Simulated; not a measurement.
# TiRh: single points about a listed cell

How do energy, forces, pressure and gap of TiRh change under random distortions, further strains and shifts, distortions that keep the symmetry? Each case is one self-consistent run.

Program: an electronic-structure code. Level of theory: DFT PBEsol, scalar-relativistic, plane waves, PAW. These are calculated values, not measurements.

**1. The starting structure**

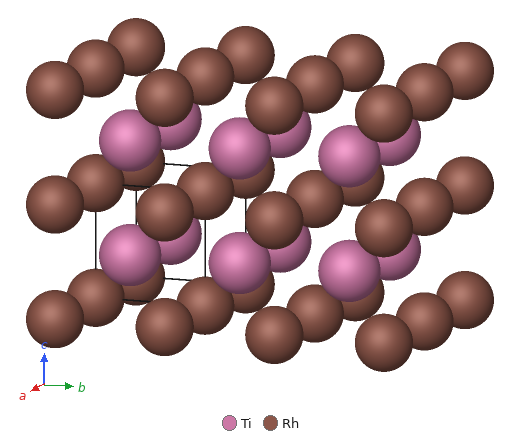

Start, viewed slightly off an axis; titanium pink, rhodium brown. 2×3×2 cells are drawn. Atoms on the faces are drawn again on the opposite ones.

As a file:

```xyz
2
Lattice="3.1152 0.0000 0.0000 0.0000 3.1152 0.0000 0.0000 0.0000 3.1152" Properties=species:S:1:pos:R:3 pbc="T T T"
Ti    1.5576    1.5576    1.5576
Rh    0.0000    0.0000    0.0000
```

The structure comes from the Materials Project (structure only).

**2. A distortion of lower symmetry**

What differs from the listed cell: strain xx, yy, zz, yz, xz, xy = -4.0, -4.0, -4.0, -6.0, -6.0, +6.0 %.

Contents of input.yaml:

```yaml
crystal:
  lattice:
    - [2.9919646089, 0.18691212, -0.18691212]
    - [0.18691212, 2.9919646089, -0.18691212]
    - [-0.18691212, -0.18691212, 2.9919646089]
  atoms:
    - { symbol: Ti, position: [0.5, 0.5, 0.5] }
    - { symbol: Rh, position: [0.0, 0.0, 0.0] }
basis:
  ecutwfc: 420
kpoints:
  mp_grid: { grid: [12, 12, 12] }
hamiltonian:
  xc: pbesol
scf:
  occupations: { method: gaussian, width: 0.1 }
output:
  forces: true
  stress: true
  eigenvalues: true
```

Started as:

```sh
$ dft run input.yaml --threads 1 --pin off --max-ram 1331MiB --backend cpu --events-out ev --progress --plain --runs-dir out
```

The program printed (excerpt; [...] marks lines left out):

```text
Warning: RAYON_NUM_THREADS=1 ignored (pool sized by the plan → 1); use --threads N
[...]
Pseudopotentials: kind: paw
Pseudopotential: Ti, paw, valence charge 12, recommended cutoff 420 eV (normal), Ti.paw
Pseudopotential: Rh, paw, valence charge 17, recommended cutoff 420 eV (normal), Rh.paw
Functional definition: PBEsol
[...]
Crystal: 2 atoms, lattice volume = 26.483 Å³
Basis set: ecut = 420 eV, 505 PW (Γ), exchange–correlation on 48×48×48 points (8 copies of the dense FFT grid, shifted against one another)
Bands: 19, of which v1, the nominal top of the filled ones, is band 15 counted from 1 (14 counted from 0)
Symmetry: 12 space group operations
Space group: R-3m (ITA 166), of the structure as read, at distance tolerance 3.0e-5 Å
k-points: 189 of 1728
[...]
SCF iter   1: F=—  HF=-8813.677767 eV  |F-HF|=—  |Δ(HF+E_count)|=         —  Δρ=1.76e-2  dr2=1.03e-1  ethr=1.77e-3  ⟨swp⟩=4.1  Hψ=13981  notcnv=0
[...]
SCF iter   6: F=-8813.661669 eV  HF=-8813.661669 eV  |F-HF|=7.11e-10  |Δ(HF+E_count)|=   2.62e-8  Δρ=5.75e-6  dr2=1.63e-9  ethr=2.69e-10  ⟨swp⟩=3.2  Hψ=13715  notcnv=0
[...]
SCF converged after 6 iterations
Free energy (F): -8813.661669 eV
[...]
E sigma→0 (E₀):  -8813.655977 eV
Entropy (-TS):   -0.011385 eV (-5.693 meV/atom)
Fermi energy:    21.322304 eV
[...]
--- Forces (eV/Å), atoms counted from 1 ---
  atom   1  Ti     0.00000000     0.00000000     0.00000000
  atom   2  Rh    -0.00000000    -0.00000000     0.00000000
[...]
--- Stress (GPa, compression-positive) ---
       26.686914      -8.517230       8.517230
       -8.517230      26.686914       8.517230
        8.517230       8.517230      26.686914
  P = ⅓ Tr σ = 26.6869 GPa (266.869 kbar)
--- Band table (eV; the first three rows and the last of 189) ---
  k-point 0: bands = ["-57.8708", "-35.7469", "-25.8534", "-25.8534", "-25.6529", "-12.0286", "-12.0286", "-11.9309", "13.2438", "15.1418", "15.1418", "17.6200", "17.6200", "19.4074", "22.6304", "22.6304", "23.2113", "24.9440", "24.9440"]
[...]
```

Wall time 2 s (1 thread of an x86-64 CPU, shared host); peak memory 0.42 GiB.

**3. A distortion that keeps the symmetry**

Against the listed cell: strain xx, yy, zz, yz, xz, xy = -0.9, -0.9, -0.9, +0.0, +0.0, +0.0 %.

Contents of input.yaml:

```yaml
crystal:
  lattice:
    - [3.0872897901, 0.0, 0.0]
    - [0.0, 3.0872897901, 0.0]
    - [0.0, 0.0, 3.0872897901]
  atoms:
    - { symbol: Ti, position: [0.5, 0.5, 0.5] }
    - { symbol: Rh, position: [0.0, 0.0, 0.0] }
basis:
  ecutwfc: 420
kpoints:
  mp_grid: { grid: [14, 14, 14] }
hamiltonian:
  xc: pbesol
scf:
  occupations: { method: gaussian, width: 0.1 }
output:
  forces: true
  stress: true
  eigenvalues: true
  populations: true
```

Started as:

```sh
$ dft run input.yaml --threads 1 --pin off --max-ram 1331MiB --backend cpu --events-out ev --progress --plain --runs-dir out
```

The program printed (excerpt; [...] marks lines left out):

```text
Warning: RAYON_NUM_THREADS=1 ignored (pool sized by the plan → 1); use --threads N
[...]
[... 4 set-up lines as earlier in the session ...]
[...]
Crystal: 2 atoms, lattice volume = 29.426 Å³
Basis set: ecut = 420 eV, 587 PW (Γ), exchange–correlation on 48×48×48 points (8 copies of the dense FFT grid, shifted against one another)
Bands: 19, of which v1, the nominal top of the filled ones, is band 15 counted from 1 (14 counted from 0)
Symmetry: 48 space group operations
Space group: Pm-3m (ITA 221), of the structure as read, at distance tolerance 3.1e-5 Å
k-points: 120 of 2744
[...]
SCF iter   1: F=—  HF=-8814.102790 eV  |F-HF|=—  |Δ(HF+E_count)|=         —  Δρ=1.10e-2  dr2=4.07e-2  ethr=1.77e-3  ⟨swp⟩=4.2  Hψ=8848  notcnv=0
[...]
SCF converged after 6 iterations
Free energy (F): -8814.095878 eV
[...]
E sigma→0 (E₀):  -8814.088688 eV
Entropy (-TS):   -0.014380 eV (-7.190 meV/atom)
Fermi energy:    18.830926 eV
[...]
--- Forces (eV/Å), atoms counted from 1 ---
  atom   1  Ti     0.00000000     0.00000000     0.00000000
  atom   2  Rh    -0.00000000     0.00000000    -0.00000000
[...]
--- Stress (GPa, compression-positive) ---
       -3.203755       0.000000       0.000000
        0.000000      -3.203755       0.000000
        0.000000       0.000000      -3.203755
  P = ⅓ Tr σ = -3.2038 GPa (-32.038 kbar)
--- Band table (eV; the first three rows and the last of 120) ---
  k-point 0: bands = ["-60.0671", "-38.4925", "-27.9575", "-27.9575", "-27.9575", "-14.7354", "-14.7354", "-14.7354", "11.1552", "13.4573", "13.4573", "16.3928", "16.3928", "16.3928", "19.5981", "19.5981", "21.3328", "21.3328", "21.3328"]
[...]
--- Löwdin populations: 2 sites ---
  site symbol       q [e]
     0     Ti     11.6380
     1     Rh     17.1262
  spilling = 0.008131 (of n_electrons = 29.000000)
```

Wall time 1.9 s (1 thread of an x86-64 CPU, shared host); peak memory 0.39 GiB.

Site by site:

```csv
atom,Löwdin electrons
Ti1,11.64
Rh2,17.13
```

The Löwdin counts miss 0.24 of the 29 electrons, which the atomic orbitals do not span, so they are no charges.

**4. A change within the space group**

The change: strain xx, yy, zz, yz, xz, xy = -0.5, -0.5, -0.5, +0.0, +0.0, +0.0 %.

input.yaml, as its differences from that of step 3:

```diff
@@ -2,5 +2,5 @@
   lattice:
-    - [3.0872897901, 0.0, 0.0]
-    - [0.0, 3.0872897901, 0.0]
-    - [0.0, 0.0, 3.0872897901]
+    - [3.0984110612, 0.0, 0.0]
+    - [0.0, 3.0984110612, 0.0]
+    - [0.0, 0.0, 3.0984110612]
   atoms:
@@ -20,2 +20 @@
   eigenvalues: true
-  populations: true
```

Started as:

```sh
$ dft run input.yaml --threads 1 --pin off --max-ram 1331MiB --backend cpu --events-out ev --progress --plain --runs-dir out
```

The program printed (excerpt; [...] marks lines left out):

```text
Warning: RAYON_NUM_THREADS=1 ignored (pool sized by the plan → 1); use --threads N
[...]
[... 4 set-up lines as earlier in the session ...]
[...]
Crystal: 2 atoms, lattice volume = 29.745 Å³
Basis set: ecut = 420 eV, 587 PW (Γ), exchange–correlation on 48×48×48 points (8 copies of the dense FFT grid, shifted against one another)
Bands: 19, of which v1, the nominal top of the filled ones, is band 15 counted from 1 (14 counted from 0)
[... 2 set-up lines as earlier in the session ...]
k-points: 120 of 2744
[...]
SCF iter   1: F=—  HF=-8814.094135 eV  |F-HF|=—  |Δ(HF+E_count)|=         —  Δρ=1.07e-2  dr2=3.89e-2  ethr=1.77e-3  ⟨swp⟩=4.2  Hψ=8840  notcnv=0
[...]
SCF iter   6: F=-8814.087457 eV  HF=-8814.087457 eV  |F-HF|=1.09e-11  |Δ(HF+E_count)|=   2.19e-9  Δρ=8.66e-7  dr2=4.33e-11  ethr=5.85e-11  ⟨swp⟩=2.0  Hψ=7143  notcnv=0
[...]
SCF converged after 6 iterations
Free energy (F): -8814.087457 eV
[...]
E sigma→0 (E₀):  -8814.080186 eV
Entropy (-TS):   -0.014541 eV (-7.271 meV/atom)
Fermi energy:    18.583410 eV
[...]
--- Forces (eV/Å), atoms counted from 1 ---
  atom   1  Ti     0.00000000     0.00000000    -0.00000000
  atom   2  Rh    -0.00000000     0.00000000    -0.00000000
[...]
--- Stress (GPa, compression-positive) ---
       -5.234876       0.000000       0.000000
        0.000000      -5.234876       0.000000
        0.000000       0.000000      -5.234876
  P = ⅓ Tr σ = -5.2349 GPa (-52.349 kbar)
--- Band table (eV; the first three rows and the last of 120) ---
  k-point 0: bands = ["-60.2837", "-38.7562", "-28.1737", "-28.1737", "-28.1737", "-14.9998", "-14.9998", "-14.9998", "10.9615", "13.2925", "13.2925", "16.1800", "16.1800", "16.1800", "19.3424", "19.3424", "21.0487", "21.0487", "21.0487"]
[...]
```

Run time: 1.6 s. Hardware: 1 thread of an x86-64 CPU, shared host; peak memory 0.4 GiB.

**5. A change within the space group**

Against the listed cell: strain xx, yy, zz, yz, xz, xy = -1.5, -1.5, -1.5, +0.0, +0.0, +0.0 %.

input.yaml, as its differences from that of step 4:

```diff
@@ -2,5 +2,5 @@
   lattice:
-    - [3.0984110612, 0.0, 0.0]
-    - [0.0, 3.0984110612, 0.0]
-    - [0.0, 0.0, 3.0984110612]
+    - [3.066978673, 0.0, 0.0]
+    - [0.0, 3.066978673, 0.0]
+    - [0.0, 0.0, 3.066978673]
   atoms:
@@ -20 +20,2 @@
   eigenvalues: true
+  populations: true
```

Started as:

```sh
$ dft run input.yaml --threads 1 --pin off --max-ram 1331MiB --backend cpu --events-out ev --progress --plain --runs-dir out
```

The program printed (excerpt; [...] marks lines left out):

```text
Warning: RAYON_NUM_THREADS=1 ignored (pool sized by the plan → 1); use --threads N
[...]
[... 4 set-up lines as earlier in the session ...]
[...]
Crystal: 2 atoms, lattice volume = 28.849 Å³
Basis set: ecut = 420 eV, 587 PW (Γ), exchange–correlation on 48×48×48 points (8 copies of the dense FFT grid, shifted against one another)
Bands: 19, of which v1, the nominal top of the filled ones, is band 15 counted from 1 (14 counted from 0)
[... 2 set-up lines as earlier in the session ...]
k-points: 120 of 2744
[...]
SCF iter   1: F=—  HF=-8814.107755 eV  |F-HF|=—  |Δ(HF+E_count)|=         —  Δρ=1.14e-2  dr2=4.38e-2  ethr=1.77e-3  ⟨swp⟩=4.2  Hψ=8868  notcnv=0
[...]
SCF converged after 6 iterations
Free energy (F): -8814.100365 eV
[...]
E sigma→0 (E₀):  -8814.093323 eV
Entropy (-TS):   -0.014083 eV (-7.041 meV/atom)
Fermi energy:    19.291616 eV
[...]
--- Forces (eV/Å), atoms counted from 1 ---
  atom   1  Ti     0.00000000    -0.00000000     0.00000000
  atom   2  Rh    -0.00000000     0.00000000    -0.00000000
[...]
--- Stress (GPa, compression-positive) ---
        0.785969       0.000000       0.000000
        0.000000       0.785969       0.000000
        0.000000       0.000000       0.785969
  P = ⅓ Tr σ = 0.7860 GPa (7.860 kbar)
--- Band table (eV; the first three rows and the last of 120) ---
  k-point 0: bands = ["-59.6638", "-38.0021", "-27.5553", "-27.5553", "-27.5553", "-14.2436", "-14.2436", "-14.2436", "11.5179", "13.7633", "13.7633", "16.7889", "16.7889", "16.7889", "20.0738", "20.0738", "21.8619", "21.8619", "21.8619"]
[...]
--- Löwdin populations: 2 sites ---
  site symbol       q [e]
     0     Ti     11.6494
     1     Rh     17.1175
  spilling = 0.008038 (of n_electrons = 29.000000)
```

Wall time 1.9 s (1 thread of an x86-64 CPU, shared host); peak memory 0.39 GiB.

Site by site:

```csv
atom,Löwdin electrons
Ti1,11.65
Rh2,17.12
```

The Löwdin counts miss 0.23 of the 29 electrons, which the atomic orbitals do not span, so they are no charges.

**6. A random distortion, cell strained**

What differs from the listed cell: strain xx, yy, zz, yz, xz, xy = +0.6, +3.5, +3.8, +1.6, +0.4, +1.0 %; atoms moved by 0.25 Å root mean square, at most 0.25 Å.

Contents of input.yaml:

```yaml
crystal:
  lattice:
    - [3.1351081408, 0.0314635402, 0.0133642166]
    - [0.0314635402, 3.2229568372, 0.0485971512]
    - [0.0133642166, 0.0485971512, 3.2341404124]
  atoms:
    - { symbol: Ti, position: [0.5746307944, 0.5169972926, 0.5241204262] }
    - { symbol: Rh, position: [-0.0746307944, -0.0169972926, -0.0241204262] }
basis:
  ecutwfc: 420
kpoints:
  mp_grid: { grid: [12, 12, 12] }
hamiltonian:
  xc: pbesol
scf:
  occupations: { method: gaussian, width: 0.1 }
output:
  forces: true
  stress: true
  eigenvalues: true
```

Started as:

```sh
$ dft run input.yaml --threads 1 --pin off --max-ram 1331MiB --backend cpu --events-out ev --progress --plain --runs-dir out
```

The program printed (excerpt; [...] marks lines left out):

```text
Warning: RAYON_NUM_THREADS=1 ignored (pool sized by the plan → 1); use --threads N
[...]
[... 4 set-up lines as earlier in the session ...]
[...]
Crystal: 2 atoms, lattice volume = 32.668 Å³
Basis set: ecut = 420 eV, 643 PW (Γ), exchange–correlation on 48×48×48 points (8 copies of the dense FFT grid, shifted against one another)
Bands: 19, of which v1, the nominal top of the filled ones, is band 15 counted from 1 (14 counted from 0)
Symmetry: 1 space group operations
Space group: P1 (ITA 1), of the structure as read, at distance tolerance 3.2e-5 Å
k-points: 868 of 1728 (time reversal used)
[...]
SCF iter   1: F=—  HF=-8813.617438 eV  |F-HF|=—  |Δ(HF+E_count)|=         —  Δρ=1.24e-2  dr2=5.98e-2  ethr=1.77e-3  ⟨swp⟩=4.0  Hψ=64255  notcnv=0
[...]
SCF iter   7: F=-8813.609202 eV  HF=-8813.609202 eV  |F-HF|=1.39e-9  |Δ(HF+E_count)|=   3.44e-8  Δρ=3.84e-6  dr2=2.50e-9  ethr=3.45e-10  ⟨swp⟩=4.0  Hψ=50970  notcnv=0
[...]
SCF converged after 7 iterations
Free energy (F): -8813.609202 eV
[...]
E sigma→0 (E₀):  -8813.601904 eV
Entropy (-TS):   -0.014595 eV (-7.297 meV/atom)
Fermi energy:    16.476642 eV
[...]
--- Forces (eV/Å), atoms counted from 1 ---
  atom   1  Ti    -0.88197040    -0.28400359    -0.51299272
  atom   2  Rh     0.88194557     0.28401596     0.51295947
[...]
--- Stress (GPa, compression-positive) ---
      -15.619697       0.552386       1.790665
        0.552387      -5.955319      -1.175570
        1.790670      -1.175569      -6.140279
  P = ⅓ Tr σ = -9.2384 GPa (-92.384 kbar)
--- Band table (eV; the first three rows and the last of 868) ---
  k-point 0: bands = ["-62.1760", "-40.7184", "-30.1184", "-30.1093", "-30.0203", "-17.0025", "-16.9910", "-16.9859", "9.4853", "11.5087", "12.1873", "13.6749", "14.5726", "14.6825", "16.2553", "17.6944", "18.2796", "18.3834", "19.3137"]
[...]
```

It took 18 s on 1 thread of an x86-64 CPU, shared host; peak memory 0.85 GiB.

**7. Random moves and strain, cell strained**

The change: strain xx, yy, zz, yz, xz, xy = -1.0, +1.5, +1.3, +0.4, +1.3, +2.0 %; atoms moved by 0.10 Å root mean square, at most 0.10 Å.

Contents of input.yaml:

```yaml
crystal:
  lattice:
    - [3.0832400275, 0.06230404, 0.0408402982]
    - [0.06230404, 3.1629891987, 0.0115573994]
    - [0.0408402982, 0.0115573994, 3.1559799942]
  atoms:
    - { symbol: Ti, position: [0.5178929007, 0.4821103094, 0.5197547382] }
    - { symbol: Rh, position: [-0.0178929007, 0.0178896906, -0.0197547382] }
basis:
  ecutwfc: 420
kpoints:
  mp_grid: { grid: [12, 12, 12] }
hamiltonian:
  xc: pbesol
scf:
  occupations: { method: gaussian, width: 0.1 }
output:
  forces: true
  stress: true
  eigenvalues: true
```

Started as:

```sh
$ dft run input.yaml --threads 1 --pin off --max-ram 1331MiB --backend cpu --events-out ev --progress --plain --runs-dir out
```

The program printed (excerpt; [...] marks lines left out):

```text
Warning: RAYON_NUM_THREADS=1 ignored (pool sized by the plan → 1); use --threads N
[...]
[... 4 set-up lines as earlier in the session ...]
[...]
Crystal: 2 atoms, lattice volume = 30.760 Å³
Basis set: ecut = 420 eV, 609 PW (Γ), exchange–correlation on 48×48×48 points (8 copies of the dense FFT grid, shifted against one another)
Bands: 19, of which v1, the nominal top of the filled ones, is band 15 counted from 1 (14 counted from 0)
[... 1 set-up line as earlier in the session ...]
Space group: P1 (ITA 1), of the structure as read, at distance tolerance 3.1e-5 Å
k-points: 868 of 1728 (time reversal used)
[...]
SCF iter   1: F=—  HF=-8813.966750 eV  |F-HF|=—  |Δ(HF+E_count)|=         —  Δρ=1.09e-2  dr2=4.58e-2  ethr=1.77e-3  ⟨swp⟩=4.1  Hψ=64097  notcnv=0
[...]
SCF iter   6: F=-8813.960003 eV  HF=-8813.960003 eV  |F-HF|=1.72e-8  |Δ(HF+E_count)|=   1.44e-7  Δρ=9.61e-6  dr2=2.25e-8  ethr=3.45e-10  ⟨swp⟩=5.1  Hψ=69816  notcnv=0
[...]
SCF converged after 6 iterations
Free energy (F): -8813.960003 eV
[...]
E sigma→0 (E₀):  -8813.951986 eV
Entropy (-TS):   -0.016033 eV (-8.017 meV/atom)
Fermi energy:    17.805834 eV
[...]
--- Forces (eV/Å), atoms counted from 1 ---
  atom   1  Ti    -0.36879131     0.42143068    -0.41295742
  atom   2  Rh     0.36880844    -0.42159156     0.41292211
[...]
--- Stress (GPa, compression-positive) ---
       -9.008265      -2.427026      -0.836609
       -2.427024      -8.441946      -0.733548
       -0.836609      -0.733549      -8.480265
  P = ⅓ Tr σ = -8.6435 GPa (-86.435 kbar)
--- Band table (eV; the first three rows and the last of 868) ---
  k-point 0: bands = ["-60.9685", "-39.4994", "-28.8974", "-28.8632", "-28.8238", "-15.7623", "-15.7586", "-15.7336", "10.3988", "12.7575", "12.7788", "15.2441", "15.4738", "15.7739", "18.4244", "18.6217", "19.9285", "20.2064", "20.4135"]
[...]
```

Run time: 15 s. Hardware: 1 thread of an x86-64 CPU, shared host; peak memory 0.82 GiB.

**8. A distortion that keeps the symmetry**

Against the listed cell: strain xx, yy, zz, yz, xz, xy = +1.9, +1.9, +1.9, +0.0, +0.0, +0.0 %.

Contents of input.yaml:

```yaml
crystal:
  lattice:
    - [3.172864389, 0.0, 0.0]
    - [0.0, 3.172864389, 0.0]
    - [0.0, 0.0, 3.172864389]
  atoms:
    - { symbol: Ti, position: [0.5, 0.5, 0.5] }
    - { symbol: Rh, position: [0.0, 0.0, 0.0] }
basis:
  ecutwfc: 420
kpoints:
  mp_grid: { grid: [14, 14, 14] }
hamiltonian:
  xc: pbesol
scf:
  occupations: { method: gaussian, width: 0.1 }
output:
  forces: true
  stress: true
  eigenvalues: true
  populations: true
```

Started as:

```sh
$ dft run input.yaml --threads 1 --pin off --max-ram 1331MiB --backend cpu --events-out ev --progress --plain --runs-dir out
```

The program printed (excerpt; [...] marks lines left out):

```text
Warning: RAYON_NUM_THREADS=1 ignored (pool sized by the plan → 1); use --threads N
[...]
[... 4 set-up lines as earlier in the session ...]
[...]
Crystal: 2 atoms, lattice volume = 31.941 Å³
Basis set: ecut = 420 eV, 619 PW (Γ), exchange–correlation on 48×48×48 points (8 copies of the dense FFT grid, shifted against one another)
Bands: 19, of which v1, the nominal top of the filled ones, is band 15 counted from 1 (14 counted from 0)
[... 1 set-up line as earlier in the session ...]
Space group: Pm-3m (ITA 221), of the structure as read, at distance tolerance 3.2e-5 Å
k-points: 120 of 2744
[...]
SCF iter   1: F=—  HF=-8813.939808 eV  |F-HF|=—  |Δ(HF+E_count)|=         —  Δρ=9.32e-3  dr2=2.87e-2  ethr=1.77e-3  ⟨swp⟩=4.2  Hψ=8807  notcnv=0
[...]
SCF converged after 6 iterations
Free energy (F): -8813.934233 eV
[...]
E sigma→0 (E₀):  -8813.926360 eV
Entropy (-TS):   -0.015747 eV (-7.873 meV/atom)
Fermi energy:    17.009463 eV
[...]
--- Forces (eV/Å), atoms counted from 1 ---
  atom   1  Ti     0.00000000    -0.00000000    -0.00000000
  atom   2  Rh    -0.00000000    -0.00000000    -0.00000000
[...]
--- Stress (GPa, compression-positive) ---
      -16.353380       0.000000       0.000000
        0.000000     -16.353380       0.000000
        0.000000       0.000000     -16.353380
  P = ⅓ Tr σ = -16.3534 GPa (-163.534 kbar)
--- Band table (eV; the first three rows and the last of 120) ---
  k-point 0: bands = ["-61.6612", "-40.4368", "-29.5481", "-29.5481", "-29.5481", "-16.6829", "-16.6829", "-16.6829", "9.7471", "12.2384", "12.2384", "14.8255", "14.8255", "14.8255", "17.7150", "17.7150", "19.2436", "19.2436", "19.2436"]
[...]
--- Löwdin populations: 2 sites ---
  site symbol       q [e]
     0     Ti     11.5942
     1     Rh     17.1598
  spilling = 0.008484 (of n_electrons = 29.000000)
```

Wall time 2.1 s (1 thread of an x86-64 CPU, shared host); peak memory 0.4 GiB.

Per atom:

```csv
atom,Löwdin electrons
Ti1,11.59
Rh2,17.16
```

The Löwdin counts miss 0.25 of the 29 electrons, which the atomic orbitals do not span, so they are no charges.

**9. Results**

```
step                                    case  energy (meV/atom)  pressure (GPa)  largest force (eV/Å)  gap on the mesh (eV)
   2          a distortion of lower symmetry               +0.0            26.7                  0.00                  0.00
   3    a distortion that keeps the symmetry            -216.4*            -3.2                  0.00                  0.00
   4         a change within the space group            -212.1*            -5.2                  0.00                  0.00
   5         a change within the space group            -218.7*             0.8                  0.00                  0.00
   6      a random distortion, cell strained              +27.0            -9.2                  1.06                  0.00
   7  random moves and strain, cell strained             -148.0            -8.6                  0.70                  0.00
   8    a distortion that keeps the symmetry            -135.2*           -16.4                  0.00                  0.00
```

Energies are counted from step 2, with the smearing taken to zero; a star marks another k mesh, which can shift energies by itself, so starred rows don't rank against the others. A gap of 0.00 means none on the mesh at this level.

In words: Among the distorted cells of the listed formula and level the largest force, 1.06 eV/Å, comes in step 6, shared by 2 atoms. The distorted cells of the listed formula and level show no gap on the mesh.
